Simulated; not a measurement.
**Be (P6_3/mmc): phonon-mediated transition temperature**

Wanted: λ, ω_log and Tc of Be (P6_3/mmc). The cell shown first is a relaxed one, from steps not shown here.

Program: an electronic-structure code. Level of theory: DFT PBE, scalar-relativistic, plane waves, PseudoDojo norm-conserving pseudopotentials, in the first sound run; inputs show where later runs differ. Results are calculated unless marked as measured.

## (1) The cell after earlier relaxation steps

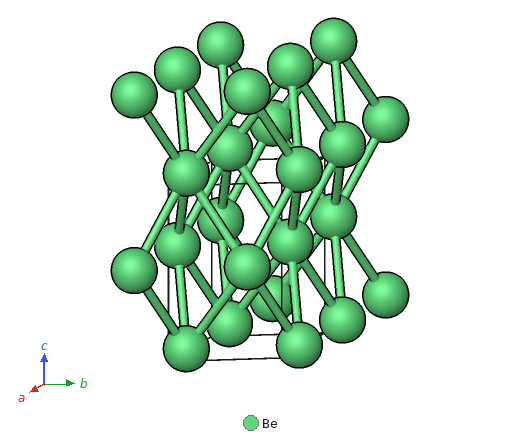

Start, viewed slightly off an axis; beryllium green. 3×2×2 cells are drawn.

## (2) Electron–phonon run: PseudoDojo files

The run that gives the couplings also evaluates McMillan's and Allen and Dynes's formulas and, where asked, the Eliashberg equations, over a range of μ*.

File input.yaml:

```yaml
crystal:
  lattice:
    - [2.2641792881, 0.0, 0.0]
    - [-1.1320896441, 1.9608367822, 0.0]
    - [0.0, 0.0, 3.5846477564]
  atoms:
    - { symbol: Be, position: [0.3333333333, 0.6666666667, 0.25] }
    - { symbol: Be, position: [0.6666666667, 0.3333333333, 0.75] }
kpoints:
  mp_grid: { grid: [12, 12, 6] }
hamiltonian:
  xc: pbe
  pseudopotentials: { kind: nc, accuracy: standard }
scf:
  occupations: { method: methfessel_paxton, width: 0.2 }
output:
  eigenvalues: true
phonons:
  method: dfpt
  qmesh: [3, 3, 2]
  temperatures: { t_max: 1000, t_step: 50 }
  qpath:
    path:
      - [[0.0, 0.0, 0.0], [0.5, 0.0, 0.0], [0.33333333, 0.33333333, 0.0], [0.0, 0.0, 0.0], [0.0, 0.0, 0.5], [0.5, 0.0, 0.5], [0.33333333, 0.33333333, 0.5], [0.0, 0.0, 0.5]]
      - [[0.5, 0.0, 0.5], [0.5, 0.0, 0.0]]
      - [[0.33333333, 0.33333333, 0.5], [0.33333333, 0.33333333, 0.0]]
    npoints: 10
  electrical_resistivity:
    mesh: [18, 18, 12]
    temperatures: [20.0, 50.0, 80.0, 100.0, 150.0, 200.0, 273.0, 300.0, 400.0, 500.0, 600.0, 800.0]
  superconductivity: { mesh: [18, 18, 12], eliashberg_equations: false }
```

Command:

```bash
> dft run input.yaml --threads 4 --pin off --max-ram 10240MiB --backend cpu --events-out ev --progress --plain --runs-dir out
```

Numbers of over 12 decimals in the logs are rounded to 6 here.

What it wrote:

```text
Engine: dft, x86_64-unknown-linux-gnu
Pseudopotentials: kind: nc
Pseudopotential: Be, nc, valence charge 4, recommended cutoff 1197.300995 eV (normal), Be.nc.paw (PseudoDojo's, or run here from an input of PseudoDojo's; its table is named by hamiltonian.pseudopotentials.accuracy)
Functional definition: PBE
  parameter kappa = 0.804
  parameter beta = 0.066725
  exchange = pbe_x(kappa = kappa, mu = beta*pi^2/3)
  correlation = pbe_c(beta = beta)
Crystal: 2 atoms, lattice volume = 15.915 Å³
Basis set: ecut = 1197.300995 eV, 1461 PW (Γ), exchange–correlation on 54×54×96 points (8 copies of the dense FFT grid, shifted against one another)
Bands: 8, of which v1, the nominal top of the filled ones, is band 4 counted from 1 (3 counted from 0)
Symmetry: 24 space group operations
k-points: 76 of 864
Non-local potential: Be, projectors of the file, l = 0: 2, l = 1: 2
Initial density: superposition of atomic densities (chi_scale 0.1, normalization cell)
Initial wavefunctions: pseudopotential atomic-orbital guess
Functional: x = pbe(κ = 0.804, μ = 0.219515), c = pbe(β = 0.066725)
SCF iter   1: F=—  HF=-759.469885 eV  |F-HF|=—  |Δ(HF+E_count)|=         —  Δρ=3.88e-2  dr2=3.93e-2  ethr=3.10e-3  ⟨swp⟩=5.0  Hψ=4680  notcnv=0
preconditioner: auto → none  [insulator: Δε(μ)=0.649 eV  Ē_g=12.878 eV  σ=0.200 eV  W_gap=0.52  n_scr=2 (ndim 8)  ℏωp=18.6 eV  f_vac=0.000  D(μ)=0.20/eV (n_scr^D=0)  ε∞_Penn≈3.1]
SCF iter   2: F=—  HF=-759.463412 eV  |F-HF|=—  |Δ(HF+E_count)|=   6.47e-3  S|Δr|=    0.00e0  Δρ=1.82e-2  dr2=8.50e-3  ethr=4.91e-4  ⟨swp⟩=1.0  Hψ=1216  notcnv=0
SCF iter   3: F=—  HF=-759.461976 eV  |F-HF|=—  |Δ(HF+E_count)|=   1.44e-3  S|Δr|=    0.00e0  Δρ=2.77e-4  dr2=2.03e-6  ethr=1.06e-4  ⟨swp⟩=1.0  Hψ=608  notcnv=0
SCF iter   4: F=—  HF=-759.461974 eV  |F-HF|=—  |Δ(HF+E_count)|=   2.41e-6  S|Δr|=    0.00e0  Δρ=2.93e-5  dr2=4.05e-8  ethr=2.54e-8  ⟨swp⟩=2.0  Hψ=919  notcnv=0
SCF iter   5: F=—  HF=-759.461976 eV  |F-HF|=—  |Δ(HF+E_count)|=   2.53e-6  S|Δr|=    0.00e0  Δρ=2.52e-6  dr2=1.76e-10  ethr=5.07e-10  ⟨swp⟩=2.0  Hψ=919  notcnv=0
SCF iter   6: F=-759.461976 eV  HF=-759.461976 eV  |F-HF|=3.41e-13  |Δ(HF+E_count)|=  4.31e-11  S|Δr|=    0.00e0  Δρ=2.11e-7  dr2=1.78e-12  ethr=1.00e-12  ⟨swp⟩=5.6  Hψ=2551  notcnv=0
SCF 1 converged in 6 iterations: F = -759.461976 eV  dr2 = 1.78e-12
NSCF: frozen V_eff on 76 k-points
NSCF: frozen V_eff on 172 k-points
DFPT response loops at q = (0, 0, 0) (fractional): preconditioner auto → Kerker (q_TF=auto, 2.433 Å⁻¹) (partly filled bands, converged f_vac=0.000); β = 1.00, the filter's whole step (`scf.mixing.beta` (0.50) is not read by the response loops under this deck's `scf.mixing.preconditioner`; to damp them name `kerker` or `kerker_dos`, under which they read `scf.mixing.beta`, and type it under 1.00, their step now; both keys bind the ground state too); Broyden in place of MSR1
NSCF: frozen V_eff on 344 k-points
DFPT response loops at q = (0, 0, -0.5) (fractional): mixed as the last ones told, above
NSCF: frozen V_eff on 624 k-points
DFPT response loops at q = (0, 0.333333, 0) (fractional): mixed as the last ones told, above
NSCF: frozen V_eff on 624 k-points
DFPT response loops at q = (0, 0.333333, -0.5) (fractional): mixed as the last ones told, above
NSCF: frozen V_eff on 624 k-points
DFPT response loops at q = (0.333333, 0.333333, 0) (fractional): mixed as the last ones told, above
NSCF: frozen V_eff on 624 k-points
DFPT response loops at q = (0.333333, 0.333333, -0.5) (fractional): mixed as the last ones told, above
SCF iter   1: F=—  HF=-759.469885 eV  |F-HF|=—  |Δ(HF+E_count)|=         —  Δρ=3.88e-2  dr2=3.93e-2  ethr=3.10e-3  ⟨swp⟩=5.0  Hψ=4680  notcnv=0
SCF iter   2: F=—  HF=-759.463412 eV  |F-HF|=—  |Δ(HF+E_count)|=   6.47e-3  S|Δr|=    0.00e0  Δρ=1.82e-2  dr2=8.50e-3  ethr=4.91e-4  ⟨swp⟩=1.0  Hψ=1216  notcnv=0
SCF iter   3: F=—  HF=-759.461976 eV  |F-HF|=—  |Δ(HF+E_count)|=   1.44e-3  S|Δr|=    0.00e0  Δρ=2.77e-4  dr2=2.03e-6  ethr=1.06e-4  ⟨swp⟩=1.0  Hψ=608  notcnv=0
SCF iter   4: F=—  HF=-759.461974 eV  |F-HF|=—  |Δ(HF+E_count)|=   2.41e-6  S|Δr|=    0.00e0  Δρ=2.93e-5  dr2=4.05e-8  ethr=2.54e-8  ⟨swp⟩=2.0  Hψ=919  notcnv=0
SCF iter   5: F=—  HF=-759.461976 eV  |F-HF|=—  |Δ(HF+E_count)|=   2.53e-6  S|Δr|=    0.00e0  Δρ=2.52e-6  dr2=1.76e-10  ethr=5.07e-10  ⟨swp⟩=2.0  Hψ=919  notcnv=0
SCF iter   6: F=-759.461976 eV  HF=-759.461976 eV  |F-HF|=4.55e-13  |Δ(HF+E_count)|=  4.31e-11  S|Δr|=    0.00e0  Δρ=2.11e-7  dr2=1.78e-12  ethr=1.00e-12  ⟨swp⟩=2.9  Hψ=1344  notcnv=0
SCF 2 converged in 6 iterations: F = -759.461976 eV  dr2 = 1.78e-12
NSCF: frozen V_eff on 259 k-points
SCF converged after 6 iterations
Stability not checked: this state was not tested for a lower state beside it, because cold or Methfessel-Paxton smearing, or corrected tetrahedra, fill the levels in a way that the test cannot read (fill_not_monotonic; see scf.lower_state_search)
Free energy (F): -759.461976 eV
Harris-Foulkes:  -759.461976 eV  (|F-HF|=3.41e-13)
Internal energy: -759.460855 eV  (E = F + TS)
E sigma→0 (E₀):  -759.461696 eV
Entropy (-TS):   -0.001121 eV (-0.560 meV/atom)
Fermi energy:    9.121988 eV
--- Per-component energies (eV) ---
  E_band       = -350.263605
  E_kinetic    = 474.510348
  E_local      = -399.109131  (includes V_loc(G=0)·N_el)
  E_nonlocal   = -482.781927
  E_hartree    = 114.604433
  E_xc         = -133.430460
  E_vxc        = -172.091774  (∫ρ·V_xc dr)
  E_ewald      = -333.254118
  E_smearing   = -0.001121  (= −TS)
  E_closure    = -0.000000  (closes the sum)
  Σ components = -759.461976   (vs F -759.461976, Δ=0.00e0)
--- Band table (eV; the first three rows and the last of 76) ---
  k-point 0: bands = ["-91.2768", "-91.2501", "-2.5873", "4.2534", "9.7345", "24.7798", "24.7798", "27.5916"]
  k-point 1: bands = ["-91.2750", "-91.2519", "-2.3490", "3.0742", "11.4681", "24.9931", "24.9931", "27.5034"]
  k-point 2: bands = ["-91.2701", "-91.2568", "-1.6340", "1.1792", "15.0001", "23.7430", "25.5874", "25.5874"]
  k-point 75: bands = ["-91.2479", "-91.2479", "7.6301", "7.6301", "9.0978", "9.0978", "15.0195", "15.0195"]
--- Phonons (Γ-DFPT): 2 representative perturbations + reference (Σ response iterations 8) ---
  ASR residual: 1.713e-4 → 0.000e0 eV/Å²; symmetrization residual: 7.684e-11 eV/Å²
  ASR residual per site (eV/Å²): 1.71e-4 1.71e-4
  Γ frequencies (cm⁻¹): 0.00 0.00 0.00 463.96 463.96 654.99
--- Phonons (arbitrary-q DFPT): 6 irreducible q on the 3×3×2 mesh ---
  q = [0.0000, 0.0000, 0.0000] (star 1, of the zone-centre solve; hermiticity 1.08e-11, symmetrization 5.40e-12): -0.00 -0.00 0.00 463.96 463.96 654.99
[...]
273.00      3.8753e0              no      2.8658e0      2.8658e0      5.8942e0        4.4991e0          3.9231e0
    300.00      4.7782e0              no      3.5284e0      3.5284e0      7.2777e0        5.3993e0          4.8263e0
    400.00      8.1859e0              no      6.0104e0      6.0104e0      1.2537e1        8.7451e0          8.2327e0
    500.00      1.1493e1              no      8.4011e0      8.4011e0      1.7676e1        1.2004e1          1.1538e1
    600.00      1.4656e1              no      1.0680e1      1.0680e1      2.2608e1        1.5159e1          1.4702e1
    800.00      2.0667e1              no      1.5008e1      1.5008e1      3.1983e1        2.1220e1          2.0717e1
  mean free path at 20 K (of a tensor a third of its trace): 7722355 nm by what each carries, 4319757 by the Fermi surface alone
  mean free path at 50 K (of a tensor a third of its trace): 43361 nm by what each carries, 36882 by the Fermi surface alone
  Hall coefficient in a weak field at 50 K (a third of the trace): 7.427e-10 m³/C (as a tensor it moves by 39.1 % between the two finest meshes); by each state's relaxation time: 1.430e-9 m³/C; by a constant relaxation time: 5.831e-10 m³/C
  mean free path at 80 K (of a tensor a third of its trace): 6331 nm by what each carries, 5342 by the Fermi surface alone
  Hall coefficient in a weak field at 80 K (a third of the trace): 9.687e-10 m³/C (as a tensor it moves by 14.6 % between the two finest meshes); by each state's relaxation time: 1.101e-9 m³/C; by a constant relaxation time: 5.865e-10 m³/C
  mean free path at 100 K (of a tensor a third of its trace): 2456 nm by what each carries, 2021 by the Fermi surface alone
  Hall coefficient in a weak field at 100 K (a third of the trace): 9.908e-10 m³/C (as a tensor it moves by 11.1 % between the two finest meshes); by each state's relaxation time: 1.008e-9 m³/C; by a constant relaxation time: 5.896e-10 m³/C
  mean free path at 150 K (of a tensor a third of its trace): 461 nm by what each carries, 372 by the Fermi surface alone
  Hall coefficient in a weak field at 150 K (a third of the trace): 9.703e-10 m³/C (as a tensor it moves by 8.3 % between the two finest meshes); by each state's relaxation time: 9.320e-10 m³/C; by a constant relaxation time: 5.975e-10 m³/C
  mean free path at 200 K (of a tensor a third of its trace): 167 nm by what each carries, 137 by the Fermi surface alone
  Hall coefficient in a weak field at 200 K (a third of the trace): 9.209e-10 m³/C (as a tensor it moves by 7.5 % between the two finest meshes); by each state's relaxation time: 8.768e-10 m³/C; by a constant relaxation time: 6.025e-10 m³/C
  mean free path at 273 K (of a tensor a third of its trace): 69.3 nm by what each carries, 59.4 by the Fermi surface alone
  Hall coefficient in a weak field at 273 K (a third of the trace): 8.651e-10 m³/C (as a tensor it moves by 6.6 % between the two finest meshes); by each state's relaxation time: 8.183e-10 m³/C; by a constant relaxation time: 6.041e-10 m³/C
  mean free path at 300 K (of a tensor a third of its trace): 55.5 nm by what each carries, 48.2 by the Fermi surface alone
  Hall coefficient in a weak field at 300 K (a third of the trace): 8.500e-10 m³/C (as a tensor it moves by 6.2 % between the two finest meshes); by each state's relaxation time: 8.023e-10 m³/C; by a constant relaxation time: 6.033e-10 m³/C
  mean free path at 400 K (of a tensor a third of its trace): 31.3 nm by what each carries, 28.2 by the Fermi surface alone
  Hall coefficient in a weak field at 400 K (a third of the trace): 8.079e-10 m³/C (as a tensor it moves by 4.8 % between the two finest meshes); by each state's relaxation time: 7.590e-10 m³/C; by a constant relaxation time: 5.955e-10 m³/C
  mean free path at 500 K (of a tensor a third of its trace): 21.9 nm by what each carries, 20.1 by the Fermi surface alone
  Hall coefficient in a weak field at 500 K (a third of the trace): 7.762e-10 m³/C (as a tensor it moves by 3.8 % between the two finest meshes); by each state's relaxation time: 7.276e-10 m³/C; by a constant relaxation time: 5.829e-10 m³/C
  mean free path at 600 K (of a tensor a third of its trace): 17.0 nm by what each carries, 15.8 by the Fermi surface alone
  Hall coefficient in a weak field at 600 K (a third of the trace): 7.482e-10 m³/C (as a tensor it moves by 3.3 % between the two finest meshes); by each state's relaxation time: 7.005e-10 m³/C; by a constant relaxation time: 5.679e-10 m³/C
  mean free path at 800 K (of a tensor a third of its trace): 11.9 nm by what each carries, 11.2 by the Fermi surface alone
  Hall coefficient in a weak field at 800 K (a third of the trace): 6.955e-10 m³/C (as a tensor it moves by 4.0 % between the two finest meshes); by each state's relaxation time: 6.502e-10 m³/C; by a constant relaxation time: 5.347e-10 m³/C
  the resistivity times a path that all electrons share, by the Fermi surface of the deck's mesh alone (a third of the trace): 2.320e-15 Ω·m²
  not converged in the mesh (λ; λ_tr; the resistivity at 20 K by 97.10 %; the resistivity at 50 K by 48.41 %; the resistivity at 80 K by 8.54 %; the resistivity at 100 K by 26.10 %; the resistivity at 150 K by 38.73 %; the resistivity at 200 K by 40.07 %; the resistivity at 273 K by 39.51 %; the resistivity at 300 K by 39.20 %; the resistivity at 400 K by 38.32 %; the resistivity at 500 K by 37.96 %; the resistivity  [...]
  vibrations of 18 cells: unjudged by the run; compare a larger repeat
  the changes of the potential over all sites missed a rigid shift's by 0.00 % (the site terms' by 0.00 %)
  between the force constants' wavevectors the phonons are obtained by Fourier interpolation alone: along a vector of fewer than three repeats the shortest translation of the supercell is 7.169 Å, and under 7.500 Å the phonon self-energy is left out by default: enlarge phonons.supercell (under dfpt, phonons.qmesh)
--- Superconductivity: potentials and phonons of a 3×3×2 supercell ---
  pairing by harmonic phonons, in the closed forms alone; spin fluctuations are left out, and so is spin–orbit coupling
           mesh         λ    ħω_log (meV)  μ* declared at (meV)
       18×18×12    0.1817          59.555               63.183
          9×9×6    0.1350          59.079               62.667
  λ by the species' shares of the modes' patterns: Be 0.1817
  transition temperature on the deck's mesh (K), isotropic and anisotropic, restricted to the Fermi surface (FSR) and over the full bandwidth (FBW), and the last with the density of states resolved in a narrower window:
        μ*   McMillan   Allen–Dynes      iso. FSR      iso. FBW    aniso. FSR    aniso. FBW  narrow window
      0.08      0.001         0.001             -             -             -             -              -
      0.10      0.000         0.000             -             -             -             -              -
      0.12      0.000         0.000             -             -             -             -              -
      0.13      0.000         0.000             -             -             -             -              -
      0.14      0.000         0.000             -             -             -             -              -
      0.16      0.000         0.000             -             -             -             -              -
      0.20          -             -             -             -             -             -              -
  not judged without the Eliashberg equations: between neighbouring meshes, the two finest first, λ moves by 25.68 %
  vibrations of 18 cells: unjudged by the run; compare a larger repeat
  the changes of the potential over all sites missed a rigid shift's by 0.00 % (the site terms' by 0.00 %)
  between the force constants' wavevectors the phonons are obtained by Fourier interpolation alone: along a vector of fewer than three repeats the shortest translation of the supercell is 7.169 Å, and under 7.500 Å the phonon self-energy is left out by default: enlarge phonons.supercell (under dfpt, phonons.qmesh)
```

Elapsed: 41 s, on 4 threads of Intel Xeon Platinum 8488C (Sapphire Rapids), shared host; peak memory 0.87 GiB.

Numbers from this step:

```yaml
volume_per_atom: 7.957 Å³
metallic_on_mesh: yes
gap_on_the_k_mesh: 0 eV
zero_point_energy: 0.1845 eV/cell
share_of_imaginary_modes_in_the_plain_interpolation_between_solved_wavevectors: 0
highest_frequency_solved_or_plainly_interpolated: 670.3 cm⁻¹
debye_temperature_second_moment: 942 K
resistivity_at_300_k: 4.778 μΩ cm, mean of the axes
coupling_constant_lambda: 0.1817
density_of_states_at_the_fermi_level: 0.06487 states/eV a spin and cell
log_mean_phonon_energy_omega_log: 59.55 meV
transport_coupling_constant_lambda_tr: 0.1885, 0.1885, 0.1632 (xx, yy, zz)
drude_plasma_energy: 5.969, 5.969, 3.862 eV (xx, yy, zz)
resistivity_times_mean_free_path: 16.8, 16.8, 35.99 × 10⁻¹⁶ Ω m² (xx, yy, zz)
second_moment_phonon_energy_omega: 63.18 meV
coupling_lambda_by_branch: 0.0268, 0.0244, 0.0407, 0.0351, 0.0212, 0.0336 (branches by rank of frequency)
```

An empty cell: under 1 mK by a formula, or no transition down to the floor of the Eliashberg search. Transition temperatures:

| μ* | McMillan Tc (K) | Allen–Dynes Tc (K) |
| --- | --- | --- |
| 0.08 | 0.001 | 0.00101 |
| 0.1 | - | - |
| 0.12 | - | - |
| 0.13 | - | - |
| 0.14 | - | - |
| 0.16 | - | - |
| 0.2 | - | - |

(Continued in part 2 of 2.)

[Logs are printed without paths, hosts, clocks, repeated set-up lines and the standing remarks that a program may print on its own settings, such as how far it seeks lower states.]

[Hosts, paths, dates, database ids (printed as entryN), source tags and the programs' standing remarks are cut or masked in the printed files.]
